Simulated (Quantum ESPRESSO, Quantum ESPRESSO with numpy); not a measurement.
# MgO (Periclase): polar coupling, polarons and model mobilities, part 2 of 2

Wanted: Fröhlich constants, polaron energies and a first estimate of mobilities in MgO (Periclase).

Quantum ESPRESSO 7.5; DFT PBEsol, scalar-relativistic, plane waves, PseudoDojo norm-conserving pseudopotentials.

So far, mean eps_0 (ions relaxed, fixed cell): step 6 (modes, infrared intensities and the static constant) 10.5.

The database entry behind the starting cell differs from later determinations by our own check (about 0.1 % long), so it need not match the best structure at ambient conditions.

**8. Polaron and mobility models**

The masses and dielectric data now enter closed formulas: Feynman's polaron for polar coupling, and, with the potentials and the stiffness, relaxation times for acoustic, polar and impurity scattering.

This step: DFT PBEsol, scalar-relativistic, plane waves, PseudoDojo norm-conserving pseudopotentials (Quantum ESPRESSO with numpy post-processing).

This step gave:

```yaml
electron_hydrogenic_level: 42.4 meV, effective-mass donor or acceptor, conductivity mass and static constant
electron_bohr_radius: 16.2 Å
```

Parabolic valleys; elastic rates added, polar scattering with in-scattering (Rode's ladder). Electrons at 300 K, model:

```
n = N_ionised (cm^-3)  mobility (cm²/Vs)  |S| (uV/K)  conductivity (S/cm)  power factor (uW/cm K²)
              1.00e15                335         909               0.0537                   0.0444
              1.00e16                328         712                0.526                    0.267
              1.00e17                294         518                 4.71                     1.27
              1.00e18                207         328                 33.2                     3.58
              1.00e19                112         139                  179                     3.46
              1.00e20               79.2          41                 1270                     2.16
```

Isotropic Froehlich model, one effective LO mode; binding, v, w, mass and radius near 0 K, while the mobility takes v and w at 300 K. Polarons, by row:

```
 carrier  Froehlich alpha  alpha hw (meV)  Feynman binding energy (meV)     v     w  model mass v²/w² (band masses)  radius (Å)  Hellwarth mobility at 300 K (cm²/Vs)
electron             1.58             135                           139  3.14  2.73                            1.31        22.7                                  89.3
    hole             4.26             366                           394  3.72  2.25                            2.73        4.74                                   2.4
```

300 K, model. Table of mobility, electron, mobility by carriers:

```
carriers (cm^-3)  mobility, electron, mobility (cm²/Vs)
          1.0e15                                    335
          1.0e16                                    328
          1.0e17                                    294
          1.0e18                                    207
          1.0e19                                    112
          1.0e20                                   79.2
```

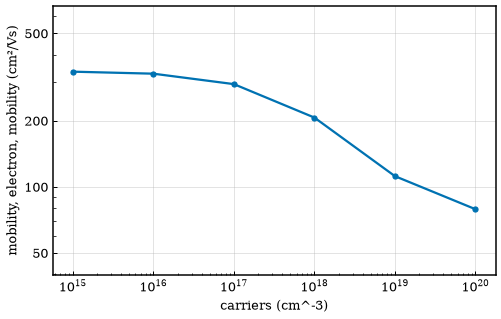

Mobility, electron, mobility, plotted against carriers.

Models at n = N_ionised = 1e16 cm^-3; no intervalley or optical deformation scattering. The electron mobility by temperature; values in cm²/Vs:

```
temperature (K)  Hellwarth polaron  acoustic  polar optical  impurity  total
            100              27000     39200          3.0e5     11800   7060
            150               1410     21300          11200     18700   4300
            200                342     13900           2100     26300   1560
            300               89.3      7550            356     43100    328
            400               47.3      4900            136     61500    130
            500               32.6      3510           74.5     81400   72.4
            700               21.6      2120           37.3     1.2e5   36.6
```

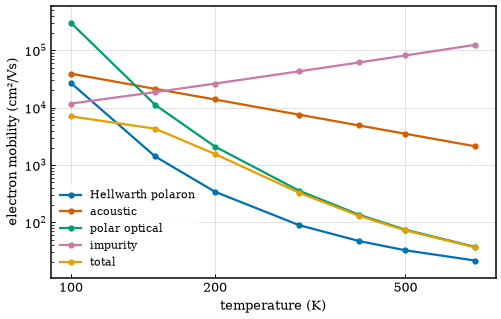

Electron mobility, plotted against temperature.

Models at n = N_ionised = 1e16 cm^-3; no intervalley or optical deformation scattering. Hole mobility, Hellwarth polaron against temperature:

```
temperature (K)  hole mobility, Hellwarth polaron (cm²/Vs)
            100                                        733
            150                                       38.4
            200                                       9.35
            300                                        2.4
            400                                       1.26
            500                                       0.88
            700                                      0.611
```

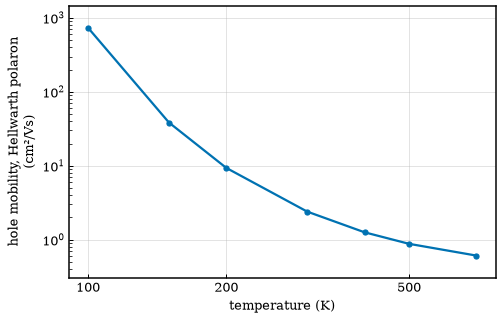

Hole mobility, Hellwarth polaron against temperature.

Formulas: α = (e²/4πε₀ħ)(1/ε∞ − 1/ε₀)√(m/2ħω) with the density-of-states mass of one valley; Feynman's variational v and w at temperature (Ōsaka), with Hellwarth's mobility on the conductivity mass; acoustic rate ∝ D² kT g(E)/C; Brooks–Herring impurities; elastic rates added at each energy, and the polar term solved with its in-scattering on Rode's ladder of energies E ± ħω; hydrogenic level 13.6 eV · m/ε₀² on the conductivity mass. The relaxation-time rows were computed again from the same inputs, since a first pass had left out the in-scattering and read low.

The models took:

| Quantity | Value |
| --- | --- |
| masses from | DFT PBEsol, scalar-relativistic, plane waves, PseudoDojo norm-conserving pseudopotentials  |
| coupling from | DFT PBEsol, scalar-relativistic, plane waves, PseudoDojo norm-conserving pseudopotentials  |
| ε∞ | 3.236  |
| ε static | 10.49  |
| LO energy | 85.89 meV, effective (Hellwarth-Biaggio B) |
| longitudinal modulus | 325.1 GPa |
| potential reference | deepest semicore band  |
| electron DOS mass | 0.343 m_e, one valley and band |
| electron conductivity mass | 0.343 m_e |
| electron valleys or bands | 1  |
| electron deformation potential | 6.18 eV (0.5 at least) |
| hole DOS mass | 2.51 m_e, one valley and band |
| hole conductivity mass | 2.27 m_e |
| hole valleys or bands | 3  |

**9. Summary of results**

```json
{
 "electron polaron": "α = 1.58, binding 139 meV, Hellwarth mobility (polar modes) 89.3 cm²/Vs at 300 K",
 "hole polaron": "α = 4.26, binding 394 meV, Hellwarth mobility (polar modes) 2.4 cm²/Vs at 300 K",
 "electron mobility, model, 300 K, 1e17 cm⁻³": "294 cm²/Vs",
 "electron hydrogenic level": "42.4 meV, effective-mass donor or acceptor, conductivity mass and static constant",
 "electron bohr radius": "16.2 Å"
}
```

What this shows: The relaxation-time mobilities include in-scattering, computed again from the inputs after a first pass without it. Both carriers couple with intermediate strength, and form large polarons of raised mass. No relaxation-time mobility is given for the hole: its polar coupling is too strong for a scattering picture. The continuum model cannot tell whether a carrier traps itself on a few atoms, as holes do in many halides and oxides. Two models stand side by side: the polaron model dresses the carrier and counts polar modes alone, while the relaxation-time model keeps the bare mass and adds acoustic and impurity scattering, so their mobilities need not agree. Hellwarth's formula also reads low where kT is well under the phonon energy, by about 3kT/2ħω. For electrons at 300 K and 1e16 cm⁻³ the polar optical scattering limits the model's mobility. These are closed-form models on parabolic, isotropic bands, good for trends. They leave out intervalley, optical deformation and piezoelectric scattering, so where polar coupling is weak the mobilities can be several times too high, for holes up to ten times. Semilocal functionals usually give gaps that are too small, and light masses that are too light along with them. Without spin–orbit coupling the valence top is threefold; the coupling would split off one band and change the heavy-hole masses.

Wall times in the study that this comes from, which may hold more runs than are used here (PBEsol, MgO, 2 atoms, cutoff 84 Ry), on shared hosts:

| program | run | k-mesh | hardware | runs | wall time |
| --- | --- | --- | --- | --- | --- |
| Quantum ESPRESSO's pw.x | SCF | 10×10×10 | 8 MPI ranks of Arm Neoverse V2 | 1 | 2.6 s |
| Quantum ESPRESSO's pw.x | bands at fixed density | – | 8 MPI ranks of Arm Neoverse V2 | 1 | 3.2 s |
| Quantum ESPRESSO's ph.x | phonons by linear response | 10×10×10 | 8 MPI ranks of Arm Neoverse V2 | 1 | 30 s |
| Quantum ESPRESSO's dynmat.x | zone-centre modes, IR and Raman | 10×10×10 | 1 thread of Arm Neoverse V2 | 2 | 0.47 s each |

Each time is that of one step. Some steps read the files of earlier runs, which need not all be listed here.

[Launcher and loader lines and one remark on files are left out of these logs.]

[Logs are printed without paths, hosts, clocks, repeated set-up lines and the standing remarks that a program may print on its own settings, such as how far it seeks lower states.]

[Hosts, paths, dates, database ids (printed as entryN), source tags and the programs' standing remarks are cut or masked in the printed files.]
